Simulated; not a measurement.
# H₃OPS: one molecule under many settings

Aim: run H₃OPS under a spread of inputs, and see what each costs and gives.

Program: an electronic-structure code, Gaussian basis. Level of theory: the settings change from run to run. These are calculated values, not measurements.

## (1) The molecule

The geometry comes from an earlier relaxation with PBE0-D4 in a triple-zeta def2 set; it is a stationary point.

SMILES `OPS`, 6 atoms, charge 0, spin multiplicity 1.

Atoms are counted from 1 here; the program's logs count them from 0.

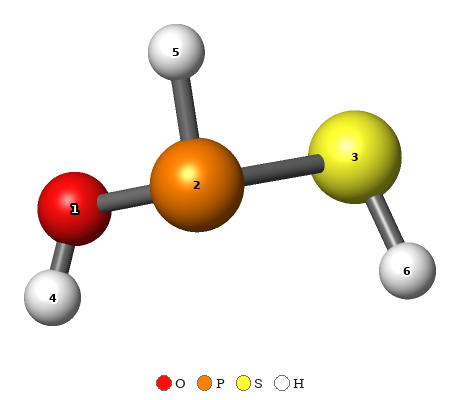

The geometry (oxygen red, phosphorus orange, sulfur yellow, hydrogen white); atoms are numbered from 1 in the order of the file.

## (2) revPBE/ANO-RCC-VTZP

Options: atoms shaken by 0.03 Å, finite nuclei.

in.yaml

```yaml
crystal:
  periodic: [false, false, false]
  atoms:
    - {symbol: O, position_ang: [-1.360175, 0.050847, -0.515441]}
    - {symbol: P, position_ang: [0.073150, 0.719938, 0.007749]}
    - {symbol: S, position_ang: [1.377785, -0.944072, 0.087567]}
    - {symbol: H, position_ang: [-1.951209, 0.010857, 0.198348]}
    - {symbol: H, position_ang: [0.512754, 1.056338, -1.315038]}
    - {symbol: H, position_ang: [1.463471, -0.976881, 1.422949]}
basis:
  gaussian: {orbitals: ANO-RCC-VTZP, nuclear_model: gaussian}
hamiltonian: {xc: {name: revPBE}}
```

On the command line:

```console
$ dft run in.yaml --threads 2 --pin off --events-out ev --progress --plain --max-ram 4352MiB
```

Standard output:

```text
Functional definition: revPBE
  name "revPBE"
  cite "Zhang & Yang, Phys. Rev. Lett. 80, 890 (1998) doi:10.1103/PhysRevLett.80.890"
  cite "Perdew, Burke & Ernzerhof, Phys. Rev. Lett. 77, 3865 (1996) doi:10.1103/PhysRevLett.77.3865"
  parameter kappa = 1.245
  parameter beta = 0.06672455060314922
  exchange = pbe_x(kappa = kappa, mu = beta*pi^2/3)
  correlation = pbe_c(beta = beta)
1062 factors; their error is unknown
mean field evaluation 1: about -22266.2638 eV, gradient 5.9e1 eV
mean field evaluation 2: about -22216.9037 eV, gradient 1.6e2 eV
mean field evaluation 4: about -22271.7565 eV, gradient 1.2e1 eV
mean field evaluation 8: about -22272.1867 eV, gradient 8.3e-2 eV
mean field evaluation 16: about -22272.1275 eV, gradient 3.5e-5 eV
mean field -22272.12746128 eV, -818.4855876118 hartree, gradient 3.5e-5 eV, S^2 0.000000; 0 other end points of the search recorded, 0 dependent functions left out
reference -22272.12753478 eV, -818.4855903130 hartree; 21, 21 occupied and 119, 119 virtual orbitals, 1062 factors
Total energy: -22272.12753478 eV, -818.4855903130 hartree
Relativity: scalar
```

It took 2.5 s on 2 threads of Arm Neoverse V2, shared host.

## (3) SPW92/def2-mTZVPP

in.yaml

```yaml
crystal:
  periodic: [false, false, false]
  atoms:
    - {symbol: O, position_ang: [-1.362075, 0.079620, -0.529974]}
    - {symbol: P, position_ang: [0.067982, 0.705542, -0.003595]}
    - {symbol: S, position_ang: [1.401233, -0.927629, 0.125203]}
    - {symbol: H, position_ang: [-1.987046, 0.022031, 0.198108]}
    - {symbol: H, position_ang: [0.527495, 1.032954, -1.302933]}
    - {symbol: H, position_ang: [1.394411, -0.976618, 1.466991]}
basis:
  gaussian: {orbitals: def2-mTZVPP}
hamiltonian: {xc: {name: SPW92}}
output: {forces: true}
```

Same command.

Standard output (excerpt; [...] marks lines left out):

```text
Functional definition: SPW92
  name "SPW92"
  cite "Dirac, Proc. Camb. Phil. Soc. 26, 376 (1930) doi:10.1017/S0305004100016108"
  cite "Slater, Phys. Rev. 81, 385 (1951) doi:10.1103/PhysRev.81.385"
  cite "Perdew & Wang, Phys. Rev. B 45, 13244 (1992) doi:10.1103/PhysRevB.45.13244"
[...]
820 factors; their error is unknown
[...]
mean field -22135.27637899 eV, -813.4564030988 hartree, gradient 1.2e-5 eV, S^2 0.000000; 0 other end points of the search recorded, 0 dependent functions left out
[...]
reference -22135.27640520 eV, -813.4564040617 hartree; 21, 21 occupied and 72, 72 virtual orbitals, 820 factors
Total energy: -22135.27640520 eV, -813.4564040617 hartree
Atom 0 at    -1.362075     0.079620    -0.529974 Å, force     0.043707    -0.139270    -0.723434 eV/Å
Atom 1 at     0.067982     0.705542    -0.003595 Å, force     0.179308     0.369078     0.524296 eV/Å
Atom 2 at     1.401233    -0.927629     0.125203 Å, force     0.178260    -0.188687    -0.465436 eV/Å
Atom 3 at    -1.987046     0.022031     0.198108 Å, force    -0.479045    -0.054903     0.532149 eV/Å
Atom 4 at     0.527495     1.032954    -1.302933 Å, force     0.090371     0.021884    -0.312940 eV/Å
Atom 5 at     1.394411    -0.976618     1.466991 Å, force    -0.012602    -0.008101     0.445365 eV/Å
Dipole moment:    -0.192759     0.061354     0.281404 e Å
```

Wall time 0.6 s (2 threads of Arm Neoverse V2, shared host).

Largest force 0.738 eV/Å, dipole 1.66 D.

## (4) wB97/def2-TZVPP

This run has relativity set to scalar.

in.yaml: that of step 3 with these lines changed.

```diff
@@ -10,4 +10,4 @@
 basis:
-  gaussian: {orbitals: def2-mTZVPP}
-hamiltonian: {xc: {name: SPW92}}
+  gaussian: {orbitals: def2-TZVPP}
+hamiltonian: {xc: {name: wB97}, pseudopotentials: {relativity: scalar}}
 output: {forces: true}
```

Same command.

Standard output (excerpt; [...] marks lines left out):

```text
Functional definition: wB97
  name "wB97"
  cite "Chai & Head-Gordon, J. Chem. Phys. 128, 084106 (2008) doi:10.1063/1.2834918"
  cite "Becke, J. Chem. Phys. 107, 8554 (1997) doi:10.1063/1.475007"
[...]
  # The coefficients of nought are those of the uniform gas.
[...]
      + integral(e_c_pw_opposite_spin*poly(b97_u_opposite, 1, cos1, cos2, cos3, cos4))
899 factors; their error is unknown
253 factors; integrals over basis functions are off by at most 3.1e-5 eV
[...]
mean field -22269.25390794 eV, -818.3799864743 hartree, gradient 3.6e-5 eV, S^2 0.000000; 0 other end points of the search recorded, 0 dependent functions left out
[...]
reference -22269.25389961 eV, -818.3799861683 hartree; 21, 21 occupied and 136, 136 virtual orbitals, 899 factors
Total energy: -22269.25389961 eV, -818.3799861683 hartree
Relativity: scalar
Atom 0 at    -1.362075     0.079620    -0.529974 Å, force    -0.108983    -0.059940     0.130040 eV/Å
Atom 1 at     0.067982     0.705542    -0.003595 Å, force     0.335348    -0.152815    -0.229339 eV/Å
Atom 2 at     1.401233    -0.927629     0.125203 Å, force    -0.216429     0.209642     0.300522 eV/Å
Atom 3 at    -1.987046     0.022031     0.198108 Å, force     0.041098     0.003901    -0.105325 eV/Å
Atom 4 at     0.527495     1.032954    -1.302933 Å, force    -0.061697     0.000814     0.196471 eV/Å
Atom 5 at     1.394411    -0.976618     1.466991 Å, force     0.010663    -0.001602    -0.292369 eV/Å
Dipole moment:    -0.183537     0.086012     0.297864 e Å
```

It took 4.6 s on 2 threads of Arm Neoverse V2, shared host.

Largest force 0.434 eV/Å, dipole 1.73 D.

## (5) B97M-V/cc-pVTZ-DK

Set apart from the defaults: unrestricted orbitals.

in.yaml: that of step 4 with these lines changed.

```diff
@@ -10,4 +10,5 @@
 basis:
-  gaussian: {orbitals: def2-TZVPP}
-hamiltonian: {xc: {name: wB97}, pseudopotentials: {relativity: scalar}}
+  gaussian: {orbitals: cc-pVTZ-DK}
+magnetization: {spin_polarized: true, initial_magnetization: 0}
+hamiltonian: {xc: {name: B97M-V}}
 output: {forces: true}
```

Launched as before.

Standard output (excerpt; [...] marks lines left out):

```text
Functional definition: B97M-V
  name "B97M-V"
  cite "Mardirossian & Head-Gordon, J. Chem. Phys. 142, 074111 (2015) doi:10.1063/1.4907719"
  cite "Becke, J. Chem. Phys. 107, 8554 (1997) doi:10.1063/1.475007"
  cite "Vydrov & Van Voorhis, J. Chem. Phys. 133, 244103 (2010) doi:10.1063/1.3521275"
  # Of w^i u^j: cxij and so on, Table III.
[...]
  gx(w, u) = cx00 + cx01*u + cx02*u^2 + (cx10 + cx11*u)*w
  gss(w, u) = css00 + css02*u^2 + css10*w + (css32*w^3 + css42*w^4)*u^2
  gos(w, u) = cos00 + cos01*u + cos03*u^3 + cos10*w + cos32*w^3*u^2
[...]
      + integral(e_c_pw_mod_opposite_spin*gos(b97_w_opposite, b97_u_opposite)) + vv10(b, c)
887 factors; their error is unknown
[...]
mean field -22269.57262395 eV, -818.3916990717 hartree, gradient 1.4e-5 eV, S^2 0.000000; 0 other end points of the search recorded, 0 dependent functions left out
[...]
reference -22269.57266985 eV, -818.3917007583 hartree; 21, 21 occupied and 119, 119 virtual orbitals, 887 factors
Total energy: -22269.57266985 eV, -818.3917007583 hartree
Relativity: scalar
Atom 0 at    -1.362075     0.079620    -0.529974 Å, force    -0.279171    -0.102955    -0.003006 eV/Å
Atom 1 at     0.067982     0.705542    -0.003595 Å, force     0.001420     0.239093     0.182568 eV/Å
Atom 2 at     1.401233    -0.927629     0.125203 Å, force     0.115622    -0.142909     0.029103 eV/Å
Atom 3 at    -1.987046     0.022031     0.198108 Å, force     0.151368     0.025187    -0.099575 eV/Å
Atom 4 at     0.527495     1.032954    -1.302933 Å, force     0.013819    -0.013385    -0.077160 eV/Å
Atom 5 at     1.394411    -0.976618     1.466991 Å, force    -0.003058    -0.005031    -0.031931 eV/Å
Dipole moment:    -0.202772     0.068712     0.293555 e Å
```

Wall time 10 s (2 threads of Arm Neoverse V2, shared host).

Largest force 0.301 eV/Å, dipole 1.75 D, ⟨S²⟩ 0.000.

## (6) wB97X-V/aug-cc-pVTZ

Set apart from the defaults: density fitting with def2-universal-jkfit.

in.yaml: that of step 5 with these lines changed.

```diff
@@ -10,5 +10,3 @@
 basis:
-  gaussian: {orbitals: cc-pVTZ-DK}
-magnetization: {spin_polarized: true, initial_magnetization: 0}
-hamiltonian: {xc: {name: B97M-V}}
-output: {forces: true}
+  gaussian: {orbitals: aug-cc-pVTZ, fitting: {mean_field: def2-universal-jkfit}}
+hamiltonian: {xc: {name: wB97X-V}}
```

Launched as before.

Standard output (excerpt; [...] marks lines left out):

```text
Functional definition: wB97X-V
  name "wB97X-V"
  cite "Mardirossian & Head-Gordon, Phys. Chem. Chem. Phys. 16, 9904 (2014) doi:10.1039/C3CP54374A"
  cite "Becke, J. Chem. Phys. 107, 8554 (1997) doi:10.1063/1.475007"
  cite "Vydrov & Van Voorhis, J. Chem. Phys. 133, 244103 (2010) doi:10.1063/1.3521275"
[...]
      + integral(e_c_pw_opposite_spin*poly(b97_u_opposite, cos0, cos1)) + vv10(b, c)
387 factors; integrals over basis functions are off by at most 1.1e0 eV
387 factors; integrals over basis functions are off by at most 4.2e-4 eV
[...]
mean field -22218.69676541 eV, -816.5220457554 hartree, gradient 1.5e-5 eV, S^2 0.000000; 0 other end points of the search recorded, 0 dependent functions left out
reference -22218.69676267 eV, -816.5220456544 hartree; 21, 21 occupied and 194, 194 virtual orbitals, 387 factors
Total energy: -22218.69676267 eV, -816.5220456544 hartree
```

Run time: 8 s. Hardware: 2 threads of Arm Neoverse V2, shared host; peak memory 0.44 GiB.

## (7) wB97/cc-pVDZ

in.yaml: that of step 6 with these lines changed.

```diff
@@ -10,3 +10,4 @@
 basis:
-  gaussian: {orbitals: aug-cc-pVTZ, fitting: {mean_field: def2-universal-jkfit}}
-hamiltonian: {xc: {name: wB97X-V}}
+  gaussian: {orbitals: cc-pVDZ}
+hamiltonian: {xc: {name: wB97}}
+output: {forces: true}
```

Launched as before.

Standard output (excerpt; [...] marks lines left out):

```text
Functional definition: wB97
  name "wB97"
  cite "Chai & Head-Gordon, J. Chem. Phys. 128, 084106 (2008) doi:10.1063/1.2834918"
  cite "Becke, J. Chem. Phys. 107, 8554 (1997) doi:10.1063/1.475007"
[...]
  # The coefficients of nought are those of the uniform gas.
[...]
      + integral(e_c_pw_opposite_spin*poly(b97_u_opposite, 1, cos1, cos2, cos3, cos4))
822 factors; their error is unknown
236 factors; integrals over basis functions are off by at most 2.8e-5 eV
[...]
mean field -22219.68248508 eV, -816.5582702849 hartree, gradient 2.5e-5 eV, S^2 0.000000; 0 other end points of the search recorded, 0 dependent functions left out
[...]
reference -22219.68247789 eV, -816.5582700207 hartree; 21, 21 occupied and 44, 44 virtual orbitals, 822 factors
Total energy: -22219.68247789 eV, -816.5582700207 hartree
Atom 0 at    -1.362075     0.079620    -0.529974 Å, force    -0.782897    -0.441100    -0.540639 eV/Å
Atom 1 at     0.067982     0.705542    -0.003595 Å, force     0.744668     0.507115     0.380399 eV/Å
Atom 2 at     1.401233    -0.927629     0.125203 Å, force     0.071152    -0.141622    -0.099639 eV/Å
Atom 3 at    -1.987046     0.022031     0.198108 Å, force    -0.125588     0.003610     0.221645 eV/Å
Atom 4 at     0.527495     1.032954    -1.302933 Å, force     0.066875     0.105981    -0.128544 eV/Å
Atom 5 at     1.394411    -0.976618     1.466991 Å, force     0.025789    -0.033985     0.166777 eV/Å
Dipole moment:    -0.208726     0.120717     0.318512 e Å
```

Wall time 2.3 s (2 threads of Arm Neoverse V2, shared host).

Largest force 1.049 eV/Å, dipole 1.92 D.

## (8) revPBE/pcseg-2

Set apart from the defaults: unrestricted orbitals, the search for lower states set to full.

in.yaml: that of step 7 with these lines changed.

```diff
@@ -10,4 +10,5 @@
 basis:
-  gaussian: {orbitals: cc-pVDZ}
-hamiltonian: {xc: {name: wB97}}
-output: {forces: true}
+  gaussian: {orbitals: pcseg-2}
+magnetization: {spin_polarized: true, initial_magnetization: 0}
+hamiltonian: {xc: {name: revPBE}}
+scf: {lower_state_search: full}
```

Same command.

Standard output:

```text
Functional definition: revPBE
  name "revPBE"
  cite "Zhang & Yang, Phys. Rev. Lett. 80, 890 (1998) doi:10.1103/PhysRevLett.80.890"
  cite "Perdew, Burke & Ernzerhof, Phys. Rev. Lett. 77, 3865 (1996) doi:10.1103/PhysRevLett.77.3865"
  parameter kappa = 1.245
  parameter beta = 0.06672455060314922
  exchange = pbe_x(kappa = kappa, mu = beta*pi^2/3)
  correlation = pbe_c(beta = beta)
824 factors; their error is unknown
mean field evaluation 1: about -22212.9120 eV, gradient 4.0e1 eV
mean field evaluation 2: about -22173.3304 eV, gradient 1.0e2 eV
mean field evaluation 4: about -22218.1651 eV, gradient 7.5e0 eV
mean field evaluation 8: about -22218.4724 eV, gradient 2.1e-1 eV
mean field evaluation 16: about -22218.4348 eV, gradient 3.5e-4 eV
mean field -22218.43478765 eV, -816.5124182501 hartree, gradient 1.1e-5 eV, S^2 0.000000; 0 other end points of the search recorded, 0 dependent functions left out
reference -22218.43483490 eV, -816.5124199866 hartree; 21, 21 occupied and 119, 119 virtual orbitals, 824 factors
Total energy: -22218.43483490 eV, -816.5124199866 hartree
```

Wall time 2.4 s (2 threads of Arm Neoverse V2, shared host).

⟨S²⟩ 0.000.

## (9) B2PLYP/STO-3G

in.yaml: that of step 8 with these lines changed.

```diff
@@ -10,5 +10,4 @@
 basis:
-  gaussian: {orbitals: pcseg-2}
-magnetization: {spin_polarized: true, initial_magnetization: 0}
-hamiltonian: {xc: {name: revPBE}}
-scf: {lower_state_search: full}
+  gaussian: {orbitals: STO-3G}
+hamiltonian: {xc: {name: B2PLYP}}
+output: {forces: true}
```

The command is unchanged.

Standard output (excerpt; [...] marks lines left out):

```text
Functional definition: B2PLYP
  name "B2PLYP"
  cite "Grimme, J. Chem. Phys. 124, 034108 (2006) doi:10.1063/1.2148954"
  cite "Becke, Phys. Rev. A 38, 3098 (1988) doi:10.1103/PhysRevA.38.3098"
  cite "Lee, Yang & Parr, Phys. Rev. B 37, 785 (1988) doi:10.1103/PhysRevB.37.785"
[...]
306 factors; integrals over basis functions are off by at most 2.6e-5 eV
[...]
mean field -21953.05696617 eV, -806.7599631902 hartree, gradient 3.2e-6 eV, S^2 0.000000; 0 other end points of the search recorded, 0 dependent functions left out
11 core orbitals not correlated: weight in the atoms' cores, before any rotation towards them, 1.000 or more for the frozen orbitals, at most 0.000 for the correlated occupied ones
reference -21953.05706448 eV, -806.7599668032 hartree; 10, 10 occupied and 5, 5 virtual orbitals, 306 factors
second order -3.41125528 eV of doubles, -0.00000000 eV of singles
[...]
Total energy: -21953.97810341 eV, -806.7938143594 hartree
Atom 0 at    -1.362075     0.079620    -0.529974 Å, force    -0.249519    -1.261725    -3.993145 eV/Å
Atom 1 at     0.067982     0.705542    -0.003595 Å, force     1.771550     2.220814     1.186690 eV/Å
Atom 2 at     1.401233    -0.927629     0.125203 Å, force     0.427236    -0.916360    -0.382422 eV/Å
Atom 3 at    -1.987046     0.022031     0.198108 Å, force    -1.621622     0.009902     2.718454 eV/Å
Atom 4 at     0.527495     1.032954    -1.302933 Å, force    -0.279781    -0.073025     0.098759 eV/Å
Atom 5 at     1.394411    -0.976618     1.466991 Å, force    -0.047864     0.020395     0.371664 eV/Å
Dipole moment:    -0.175981     0.133086     0.303275 e Å
```

It took 0.85 s on 2 threads of Arm Neoverse V2, shared host.

Largest force 4.195 eV/Å, dipole 1.80 D.

## (10) SPW92/def2-TZVP

Options: unrestricted orbitals, a grid of angular degree 47.

in.yaml: that of step 9 with these lines changed.

```diff
@@ -10,4 +10,4 @@
 basis:
-  gaussian: {orbitals: STO-3G}
-hamiltonian: {xc: {name: B2PLYP}}
-output: {forces: true}
+  gaussian: {orbitals: def2-TZVP, final_grid: {core_spheres: 20, valence_spheres: 16, degree: 47}}
+magnetization: {spin_polarized: true, initial_magnetization: 0}
+hamiltonian: {xc: {name: SPW92}}
```

Same command.

Standard output:

```text
Functional definition: SPW92
  name "SPW92"
  cite "Dirac, Proc. Camb. Phil. Soc. 26, 376 (1930) doi:10.1017/S0305004100016108"
  cite "Slater, Phys. Rev. 81, 385 (1951) doi:10.1103/PhysRev.81.385"
  cite "Perdew & Wang, Phys. Rev. B 45, 13244 (1992) doi:10.1103/PhysRevB.45.13244"
  exchange = slater_x
  correlation = pw_c
814 factors; their error is unknown
mean field evaluation 1: about -22130.2038 eV, gradient 4.1e1 eV
mean field evaluation 2: about -22090.8804 eV, gradient 1.0e2 eV
mean field evaluation 4: about -22135.4639 eV, gradient 8.1e0 eV
mean field evaluation 8: about -22135.7943 eV, gradient 2.5e-1 eV
mean field evaluation 16: about -22135.7842 eV, gradient 7.8e-5 eV
mean field -22135.78423565 eV, -813.4750664866 hartree, gradient 3.8e-5 eV, S^2 0.000000; 0 other end points of the search recorded, 0 dependent functions left out
reference -22135.78426512 eV, -813.4750675699 hartree; 21, 21 occupied and 102, 102 virtual orbitals, 814 factors
Total energy: -22135.78426512 eV, -813.4750675699 hartree
```

Run time: 1.6 s. Hardware: 2 threads of Arm Neoverse V2, shared host.

⟨S²⟩ 0.000.

## (11) The runs in one table

```tsv
level	charge	multiplicity	geometry	functions	energy (eV)	time
revPBE/ANO-RCC-VTZP	0	1	shaken	140	-22272.128	2.5 s
SPW92/def2-mTZVPP	0	1	relaxed	93	-22135.276	0.6 s
wB97/def2-TZVPP	0	1	relaxed	157	-22269.254	4.6 s
B97M-V/cc-pVTZ-DK	0	1	relaxed	140	-22269.573	10 s
wB97X-V/aug-cc-pVTZ	0	1	relaxed	215	-22218.697	8 s
wB97/cc-pVDZ	0	1	relaxed	65	-22219.682	2.3 s
revPBE/pcseg-2	0	1	relaxed	140	-22218.435	2.4 s
B2PLYP/STO-3G	0	1	relaxed	26	-21953.978	0.85 s
SPW92/def2-TZVP	0	1	relaxed	123	-22135.784	1.6 s
```

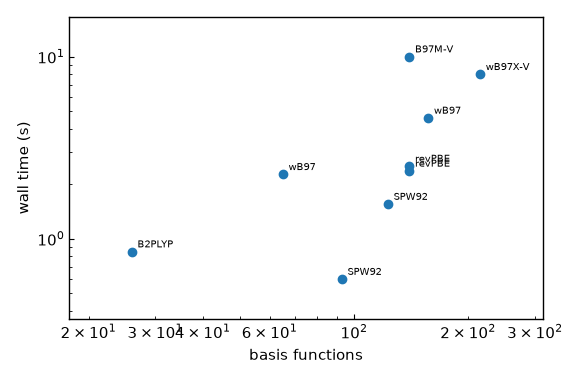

Wall time against the number of basis functions (shared host).

## (12) Summary of results

| quantity | value |
| --- | --- |
| runs | 9 |
| quickest | SPW92/def2-mTZVPP, 0.6 s |
| slowest | B97M-V/cc-pVTZ-DK, 10 s |
| spread of total energies, same state and geometry | 315.6 eV |
| dipole, same state and geometry | 1.66 to 1.92 D |

B97M-V/cc-pVTZ-DK took 17 times as long as SPW92/def2-mTZVPP. The jobs differ in tasks and options as well as level. Total energies at one charge and spin differ by 316 eV between levels, so only differences within one level mean anything. Some of these runs are scalar-relativistic and others not, which shifts the totals of all-electron atoms past neon by eV; core potentials, where a basis has them, take the core out of the total altogether. At the PBE0-D4/def2-TZVP geometry and in the same state, runs without warnings or point charges leave forces up to 4.20 eV/Å (B2PLYP/STO-3G). At that geometry and state the dipole changes by 15 % between the lowest and highest value.
